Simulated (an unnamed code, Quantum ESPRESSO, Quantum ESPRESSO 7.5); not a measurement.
## Al(111), 5 layers against a metal electrode

Aim: potential against charge for Al(111), 5 layers facing a metal electrode, and the capacitance that follows.

Main program and level: Quantum ESPRESSO 7.5; plane-wave DFT, PBE, GBRV ultrasoft pseudopotentials (geometry by the unnamed code with PAW datasets; geometry under PBE).

**What experiment says.**

For Al (clean (111) face), “Properties of real metallic surfaces: Effects of density functional semilocality and van der Waals nonlocality” (2017, arxiv:1702.08515) quotes earlier work: work function (clean (111) face) 4.32 eV.

## 1. Starting point

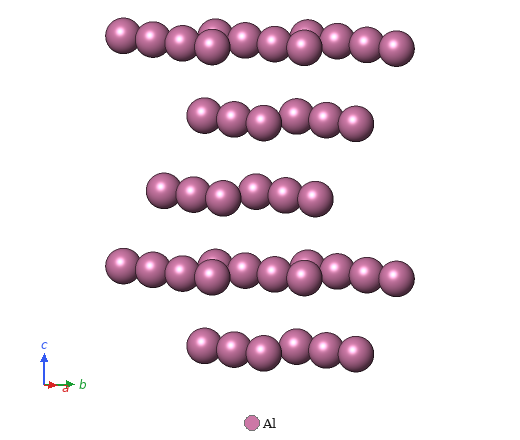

The starting structure, seen from the side, with the c axis up (aluminium pink). 3×2×1 cells are drawn. Some periodic images of atoms are drawn too.

The cell holds 5 atoms: 5 Al. Cell: a = 2.864 Å, b = 2.864 Å, c = 24.353 Å, α = 90.0°, β = 90.0°, γ = 60.0°. It derives from Al. Vacuum lies along c.

## 2. Relaxation with the unnamed code

The geometry comes first, from a plane-wave PAW code, so that the later runs on this slab share one structure.

input.yaml reads:

```yaml
crystal:
  lattice:
    - [2.8637824638, 0.0, 0.0]
    - [1.4318912319, 2.4801083646, 0.0]
    - [0.0, 0.0, 24.3530743609]
  atoms:
    - { symbol: Al, position: [0.6666666667, 0.6666666667, 0.3079693302] }
    - { symbol: Al, position: [0.0, 0.0, 0.4039846651] }
    - { symbol: Al, position: [0.3333333333, 0.3333333333, 0.5] }
    - { symbol: Al, position: [0.6666666667, 0.6666666667, 0.5960153349] }
    - { symbol: Al, position: [0.0, 0.0, 0.6920306698] }
kpoints:
  mp_grid: { grid: [12, 12, 1] }
hamiltonian:
  xc: pbe
scf:
  occupations: { method: fermi_dirac, width: 0.1 }
  convergence: { dr2_threshold: 1.0e-08 }
efield:
  axis: 3
  dipole_correction: true
  ramp_position: 0.97
  ramp_width: 0.04
relax:
  f_tol: 0.01
  constraints: [{ sites: [0, 1, 2] }]
output:
  write_potential: true
  write_density: true
  volumetric_format: npy
```

Started as:

```console
$ dft run input.yaml --threads 2 --pin off --max-ram 4096MiB --backend cpu --events-out ev --progress --plain --runs-dir out
```

Numbers of over 12 decimals in the logs are rounded to 6 here.

The program printed:

```text
Engine: dft, aarch64-unknown-linux-gnu
Pseudopotentials: kind: paw
Pseudopotential: Al, paw, valence charge 3, recommended cutoff 420 eV (normal), Al.paw
Functional definition: PBE
  parameter kappa = 0.804
  parameter beta = 0.066725
  exchange = pbe_x(kappa = kappa, mu = beta*pi^2/3)
  correlation = pbe_c(beta = beta)
Crystal: 5 atoms, lattice volume = 172.967 Å³
Basis set: ecut = 420 eV, 3405 PW (Γ), exchange–correlation on 40×40×360 points (8 copies of the dense FFT grid, shifted against one another)
Bands: 13, of which v1, the nominal top of the filled ones, is band 8 counted from 1 (7 counted from 0)
Symmetry: 6 space group operations
k-points: 19 of 144 (time reversal used)
Non-local potential: Al, projectors of the file, l = 0: 2, l = 1: 2, l = 2: 1
PAW form: soft (Blöchl's): semilocal exchange-correlation on the pseudo side does not see the compensation charge
PAW one-centre angular grid: Al, 110 points (default); XC on 64 Gauss nodes
Initial density: superposition of atomic densities (neutral atoms: chi_scale 0, normalization atom), corrected by the library's trained network
Initial wavefunctions: pseudopotential atomic-orbital guess
Functional: x = pbe(κ = 0.804, μ = 0.219515), c = pbe(β = 0.066725)
SCF iter   1: F=—  HF=-2686.826238 eV  |F-HF|=—  |Δ(HF+E_count)|=         —  Δρ=1.17e-3  dr2=3.75e-2  ethr=1.77e-3  p=0.001 e·Å  D=5.28e-4 V/Å  ΔV_dip=-0.01 eV  dr2_dipole=1.04e-4  V_vac-E_F(+/−)=3.97/3.98 eV  ⟨swp⟩=8.7  Hψ=2045  notcnv=0
efield: sawtooth ramp at fractional position 0.9700 (set: `efield.ramp_position`, or a place that a band, a saddle search or an elastic batch's reference lends), width 0.0400; the density the first Hamiltonian is built on has a dipole p = 0.001 e·Å; the dipole correction subtracts the counter field D = 5.28e-4 V/Å, which shifts the + side's vacuum level by -0.01 eV against the − side's; the planar-averaged density in the ramp window peaks in size at 3.2e-5 e/Å³
preconditioner: auto → LDOS  [metal: Δε(μ)=0.128 eV  Ē_g=6.784 eV  σ=0.100 eV  W_gap=0.31  n_scr=14 (ndim 8)  ℏωp=10.9 eV  f_vac=0.418  D(μ)=2.11/eV (n_scr^D=10)  β→1.0]
SCF iter   2: F=—  HF=-2686.824522 eV  |F-HF|=—  |Δ(HF+E_count)|=   1.72e-3  Δρ=3.32e-4  dr2=4.71e-4  ethr=2.50e-4  p=0.000 e·Å  D=5.57e-5 V/Å  ΔV_dip=-0.00 eV  dr2_dipole=1.22e-6  V_vac-E_F(+/−)=4.10/4.10 eV  ⟨swp⟩=1.4  Hψ=427  notcnv=0  defer=5
SCF iter   3: F=—  HF=-2686.824620 eV  |F-HF|=—  |Δ(HF+E_count)|=   9.82e-5  Δρ=7.12e-5  dr2=9.08e-5  ethr=3.14e-6  p=0.000 e·Å  D=2.46e-5 V/Å  ΔV_dip=-0.00 eV  dr2_dipole=6.67e-8  V_vac-E_F(+/−)=4.12/4.12 eV  ⟨swp⟩=2.2  Hψ=435  notcnv=0  defer=5
SCF iter   4: F=—  HF=-2686.824617 eV  |F-HF|=—  |Δ(HF+E_count)|=   3.30e-6  Δρ=1.82e-5  dr2=4.87e-6  ethr=6.05e-7  p=0.000 e·Å  D=1.11e-5 V/Å  ΔV_dip=-0.00 eV  dr2_dipole=3.10e-11  V_vac-E_F(+/−)=4.12/4.12 eV  ⟨swp⟩=1.5  Hψ=270  notcnv=0  defer=5
SCF iter   5: F=—  HF=-2686.824617 eV  |F-HF|=—  |Δ(HF+E_count)|=   4.65e-7  Δρ=3.45e-6  dr2=5.25e-8  ethr=3.25e-8  p=0.000 e·Å  D=4.26e-6 V/Å  ΔV_dip=-0.00 eV  dr2_dipole=1.46e-10  V_vac-E_F(+/−)=4.12/4.12 eV  ⟨swp⟩=2.2  Hψ=329  notcnv=0  defer=5
SCF iter   6: F=-2686.824617 eV  HF=-2686.824617 eV  |F-HF|=3.18e-10  |Δ(HF+E_count)|=   1.01e-7  Δρ=1.11e-6  dr2=5.79e-9  ethr=6.67e-11  p=0.000 e·Å  D=2.43e-6 V/Å  ΔV_dip=-0.00 eV  dr2_dipole=1.13e-12  V_vac-E_F(+/−)=4.12/4.12 eV  ⟨swp⟩=9.8  Hψ=1651  notcnv=0
SCF 1 converged in 6 iterations: F = -2686.824617 eV  dr2 = 5.79e-9
  greatest PAW one-centre occupation: 0.462 electrons in one spin orbital (limit 2), on the Al atom at site 0 (counted from 0), in its partial waves of l = 0
relax step   1: F+E_penalty+E_count = -2686.82461663 eV  Δ(F+E_penalty+E_count) = +0.000e0 eV  max|allowed force component| = 7.747e-2 eV/Å  Δτ_max = 0.0000 Å  (6 SCF iters, accepted)
Initial density: handed on by an earlier stage of this run
Initial wavefunctions: those handed on with the density
iter 1 solved again at ethr=3.80e-5 eV; its pass at ethr=3.10e-3 eV (dr2=5.70e-3 eV) is discarded
SCF iter   1: F=—  HF=-2686.825844 eV  |F-HF|=—  |Δ(HF+E_count)|=         —  Δρ=4.73e-4  dr2=5.37e-3  ethr=3.80e-5  p=0.000 e·Å  D=2.43e-6 V/Å  ΔV_dip=-0.00 eV  dr2_dipole=1.35e-3  V_vac-E_F(+/−)=4.12/4.12 eV  ⟨swp⟩=1.1  Hψ=1036  notcnv=0  defer=5
efield: sawtooth ramp at fractional position 0.9700 (set: `efield.ramp_position`, or a place that a band, a saddle search or an elastic batch's reference lends), width 0.0400; the density the first Hamiltonian is built on has a dipole p = 0.000 e·Å; the dipole correction subtracts the counter field D = 2.43e-6 V/Å, which shifts the + side's vacuum level by -0.00 eV against the − side's; the planar-averaged density in the ramp window peaks in size at 8.0e-7 e/Å³
preconditioner: auto → LDOS  [metal: Δε(μ)=0.093 eV  Ē_g=6.767 eV  σ=0.100 eV  W_gap=0.23  n_scr=14 (ndim 8)  ℏωp=10.9 eV  f_vac=0.416  D(μ)=2.12/eV (n_scr^D=10)  β→1.0]
SCF iter   2: F=—  HF=-2686.825386 eV  |F-HF|=—  |Δ(HF+E_count)|=   4.57e-4  Δρ=3.39e-4  dr2=7.66e-4  ethr=3.58e-5  p=-0.000 e·Å  D=-1.27e-4 V/Å  ΔV_dip=0.00 eV  dr2_dipole=4.22e-6  V_vac-E_F(+/−)=4.12/4.12 eV  ⟨swp⟩=2.4  Hψ=355  notcnv=0  defer=5
SCF iter   3: F=—  HF=-2686.825298 eV  |F-HF|=—  |Δ(HF+E_count)|=   8.89e-5  Δρ=5.77e-5  dr2=3.45e-5  ethr=5.11e-6  p=0.000 e·Å  D=2.89e-4 V/Å  ΔV_dip=-0.01 eV  dr2_dipole=9.77e-7  V_vac-E_F(+/−)=4.11/4.12 eV  ⟨swp⟩=2.3  Hψ=385  notcnv=0  defer=5
SCF iter   4: F=—  HF=-2686.825285 eV  |F-HF|=—  |Δ(HF+E_count)|=   1.27e-5  Δρ=1.43e-5  dr2=8.22e-7  ethr=2.30e-7  p=0.000 e·Å  D=2.76e-4 V/Å  ΔV_dip=-0.01 eV  dr2_dipole=3.02e-8  V_vac-E_F(+/−)=4.11/4.12 eV  ⟨swp⟩=2.2  Hψ=393  notcnv=0  defer=5
SCF iter   5: F=—  HF=-2686.825284 eV  |F-HF|=—  |Δ(HF+E_count)|=   6.82e-7  Δρ=3.13e-6  dr2=4.16e-8  ethr=5.48e-9  p=0.000 e·Å  D=2.90e-4 V/Å  ΔV_dip=-0.01 eV  dr2_dipole=4.47e-11  V_vac-E_F(+/−)=4.11/4.12 eV  ⟨swp⟩=2.5  Hψ=383  notcnv=0  defer=5
SCF iter   6: F=-2686.825284 eV  HF=-2686.825284 eV  |F-HF|=1.35e-9  |Δ(HF+E_count)|=   1.51e-8  Δρ=7.36e-7  dr2=1.54e-9  ethr=6.67e-11  p=0.000 e·Å  D=2.91e-4 V/Å  ΔV_dip=-0.01 eV  dr2_dipole=2.00e-11  V_vac-E_F(+/−)=4.11/4.12 eV  ⟨swp⟩=9.5  Hψ=1586  notcnv=0
SCF 2 converged in 6 iterations: F = -2686.825284 eV  dr2 = 1.54e-9
  greatest PAW one-centre occupation: 0.462 electrons in one spin orbital (limit 2), on the Al atom at site 4 (counted from 0), in its partial waves of l = 0
relax step   2: F+E_penalty+E_count = -2686.82528428 eV  Δ(F+E_penalty+E_count) = -6.676e-4 eV  max|allowed force component| = 2.415e-2 eV/Å  Δτ_max = 0.0183 Å  (6 SCF iters, accepted)
SCF iter   1: F=—  HF=-2686.825388 eV  |F-HF|=—  |Δ(HF+E_count)|=         —  Δρ=1.13e-4  dr2=3.12e-4  ethr=1.88e-5  p=0.000 e·Å  D=2.91e-4 V/Å  ΔV_dip=-0.01 eV  dr2_dipole=7.86e-5  V_vac-E_F(+/−)=4.11/4.12 eV  ⟨swp⟩=2.5  Hψ=696  notcnv=0  defer=5
efield: sawtooth ramp at fractional position 0.9700 (set: `efield.ramp_position`, or a place that a band, a saddle search or an elastic batch's reference lends), width 0.0400; the density the first Hamiltonian is built on has a dipole p = 0.000 e·Å; the dipole correction subtracts the counter field D = 2.91e-4 V/Å, which shifts the + side's vacuum level by -0.01 eV against the − side's; the planar-averaged density in the ramp window peaks in size at 8.4e-7 e/Å³
preconditioner: auto → LDOS  [metal: Δε(μ)=0.090 eV  Ē_g=6.769 eV  σ=0.100 eV  W_gap=0.22  n_scr=14 (ndim 8)  ℏωp=10.9 eV  f_vac=0.416  D(μ)=2.14/eV (n_scr^D=10)  β→1.0]
SCF iter   2: F=—  HF=-2686.825361 eV  |F-HF|=—  |Δ(HF+E_count)|=   2.68e-5  Δρ=8.01e-5  dr2=4.03e-5  ethr=2.08e-6  p=0.000 e·Å  D=3.16e-4 V/Å  ΔV_dip=-0.01 eV  dr2_dipole=5.63e-8  V_vac-E_F(+/−)=4.11/4.12 eV  ⟨swp⟩=1.5  Hψ=447  notcnv=0  defer=5
SCF iter   3: F=—  HF=-2686.825351 eV  |F-HF|=—  |Δ(HF+E_count)|=   9.65e-6  Δρ=1.23e-5  dr2=1.58e-6  ethr=2.68e-7  p=0.000 e·Å  D=2.28e-4 V/Å  ΔV_dip=-0.01 eV  dr2_dipole=9.60e-8  V_vac-E_F(+/−)=4.12/4.12 eV  ⟨swp⟩=2.4  Hψ=412  notcnv=0  defer=5
SCF iter   4: F=—  HF=-2686.825351 eV  |F-HF|=—  |Δ(HF+E_count)|=   1.96e-7  Δρ=2.99e-6  dr2=4.18e-8  ethr=1.05e-8  p=0.000 e·Å  D=2.28e-4 V/Å  ΔV_dip=-0.01 eV  dr2_dipole=2.99e-9  V_vac-E_F(+/−)=4.12/4.12 eV  ⟨swp⟩=2.2  Hψ=364  notcnv=0  defer=5
SCF iter   5: F=-2686.825351 eV  HF=-2686.825351 eV  |F-HF|=2.69e-10  |Δ(HF+E_count)|=   2.12e-8  Δρ=8.00e-7  dr2=2.24e-9  ethr=6.67e-11  p=0.000 e·Å  D=2.25e-4 V/Å  ΔV_dip=-0.01 eV  dr2_dipole=1.79e-11  V_vac-E_F(+/−)=4.12/4.12 eV  ⟨swp⟩=9.4  Hψ=1570  notcnv=0
SCF 3 converged in 5 iterations: F = -2686.825351 eV  dr2 = 2.24e-9
relax step   3: F+E_penalty+E_count = -2686.82535128 eV  Δ(F+E_penalty+E_count) = -6.700e-5 eV  max|allowed force component| = 6.409e-4 eV/Å  Δτ_max = 0.0038 Å  (5 SCF iters, accepted)
NSCF: frozen V_eff on 19 k-points
the band table was solved once a step of the walk had ended and its energy, with any forces and stress, was formed, with the checks that follow a solve (2312 applications of the Hamiltonian). They found nothing against the state; the energy, forces and stress were not computed again (output.eigenvalues in the input reference)
WARN: The output density's exchange-correlation potential varies sharply where the density is thin. Do not read a vacuum level from v_tot or v_xc, or from such a field of the output density. On a cell that repeats whose density bears no net charge and no dipole along the vacuum's axis use v_es (v_loc + v_h of the components); under efield.dipole_correction with no amplitude use v_es + v_field, which holds any externa [...]
SCF converged after 5 iterations
Free energy (F): -2686.825351 eV
Harris-Foulkes:  -2686.825351 eV  (|F-HF|=2.69e-10)
Internal energy: -2686.756078 eV  (E = F + TS)
E sigma→0 (E₀):  -2686.790715 eV
Entropy (-TS):   -0.069273 eV (-13.855 meV/atom)
Fermi energy:    1.694796 eV
Dipole field:    D = 0.000219 V/Å  (p = 0.000209 e·Å, saw-weighted, corrected)
Work function:   Φ+ = 4.1155 eV   Φ− = 4.1208 eV
Levels:          The Fermi level and band energies are counted from a zero that moves with the ramp; work functions are not
--- Per-component energies (eV) ---
  E_band       = -37.592453
  E_kinetic    = 109.612213
  E_local      = -3114.855625  (includes V_loc(G=0)·N_el)
  E_nonlocal   = 51.955035
  E_hartree    = 1537.697635
  E_xc         = -196.263750
  E_vxc        = -141.551314  (∫ρ·V_xc dr)
  E_paw        = -2336.482268  (= ΣΔE_a)
  E_vpaw       = -18.147002  (= ΣTr[D̂ρ^β])
  E_aug_tail   = -0.000011  (compensation charges beyond the density's cutoff)
  E_efield     = 0.000000  (sawtooth field / dipole correction)
  E_vefield    = -0.000802  (∫n·V_field dr)
  E_ewald      = 1261.580692
  E_smearing   = -0.069273  (= −TS)
  E_closure    = -0.000000  (closes the sum)
  Σ components = -2686.825351   (vs F -2686.825351, Δ=0.00e0)
--- Forces (eV/Å), atoms counted from 1 ---
  atom   1  Al    -0.00000000     0.00000000    -0.05534086
  atom   2  Al     0.00000000     0.00000000     0.07598102
  atom   3  Al    -0.00000000     0.00000000    -0.02099529
  atom   4  Al    -0.00000000    -0.00000000    -0.00028422
  atom   5  Al    -0.00000000    -0.00000000     0.00064085
  max |Σ_I F_I| component: 1.50e-6 eV/Å
--- Band table (eV; the first three rows and the last of 19) ---
  k-point 0: bands = [... 4 lower, -3.9265, -1.8763, 0.5357, 2.8920, 4.7161, 5.7394, 5.9862, 7.6949, ... 1 higher]
  k-point 1: bands = [... 4 lower, -3.7625, -1.7200, 0.6917, 3.0454, 4.8739, 5.9011, 6.1476, 7.8430, ... 1 higher]
  k-point 2: bands = [... 4 lower, -3.2729, -1.2518, 1.1548, 3.4910, 5.3166, 6.3352, 6.5768, 7.0124, ... 1 higher]
  k-point 18: bands = [... 4 lower, -0.6973, -0.6886, 0.1252, 0.1350, 0.6327, 1.4118, 2.3517, 2.3622, ... 1 higher]
--- Relaxed structure (3 steps of the walk, 3 accepted, 0 SCFs on fresh bases) ---
  F+E_penalty+E_count = -2686.82535128 eV   max|allowed force component| = 6.409e-4 eV/Å
  atoms:
    - { symbol: Al, position: [0.666667, 0.666667, 0.3079693302] }
    - { symbol: Al, position: [0.0, 0.0, 0.403985] }
    - { symbol: Al, position: [0.333333, 0.333333, 0.5] }
    - { symbol: Al, position: [0.666667, 0.666667, 0.595673] }
    - { symbol: Al, position: [3.745857683570771e-19, 0, 0.692626] }
```

It took 5.2 s on 2 threads of Arm Neoverse V2, shared host; peak memory 0.35 GiB.

Step by step:

| step | energy less that of the first step (eV) | largest force component (eV/Å) |
| --- | --- | --- |
| 1 | 0.0000 | 0.0775 |
| 2 | -0.0007 | 0.0242 |
| 3 | -0.0007 | 0.0006 |

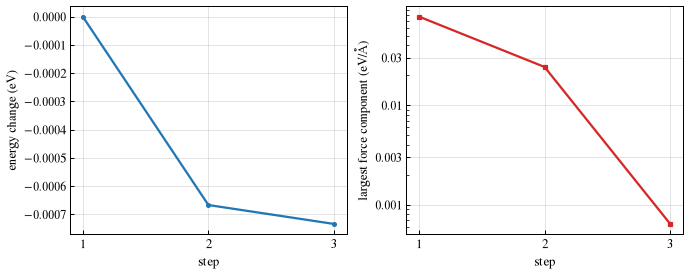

Energy and largest force along the relaxation.

The atoms that moved most (Å):

| atom | dx | dy | dz | length |
| --- | --- | --- | --- | --- |
| Al5 | 0.000 | 0.000 | 0.014 | 0.014 |
| Al4 | 0.000 | 0.000 | -0.008 | 0.008 |

Final coordinates:

```cif
data_structure
_symmetry_space_group_name_H-M 'P 1'
_symmetry_Int_Tables_number 1
_cell_length_a 2.8638
_cell_length_b 2.8638
_cell_length_c 24.3531
_cell_angle_alpha 90.000
_cell_angle_beta 90.000
_cell_angle_gamma 60.000
_cell_volume 172.97
loop_
_atom_site_label
_atom_site_type_symbol
_atom_site_fract_x
_atom_site_fract_y
_atom_site_fract_z
_atom_site_occupancy
Al1 Al 0.66667 0.66667 0.30797 1
Al2 Al 0.00000 0.00000 0.40398 1
Al3 Al 0.33333 0.33333 0.50000 1
Al4 Al 0.66667 0.66667 0.59567 1
Al5 Al 0.00000 0.00000 0.69263 1
```

 Held were the atoms numbered 1, 2 and 3; the forces quoted are those on the free ones.

This step gave:

```
free energy                     : -2686.8254 eV
energy at zero smearing         : -2686.7907 eV
smearing term TS                : 0.06927 eV
Fermi energy                    : 1.695 eV
symmetry operations             : 6
work function of the upper face : 4.116 eV
work function of the lower face : 4.121 eV
dipole along the normal         : 2.09e-4 e·Å
```

(Continued in part 2 of 6.)

[Logs are printed without paths, hosts, clocks, repeated set-up lines and the standing remarks that a program may print on its own settings, such as how far it seeks lower states.]

[Hosts, paths, dates, database ids (printed as entryN), source tags and the programs' standing remarks are cut or masked in the printed files.]

[Maps of the electrostatic potential energy from the unnamed code leave out the sawtooth potential of an applied field or a dipole correction, so their vacuum need not be flat; planar profiles and work functions include it.]
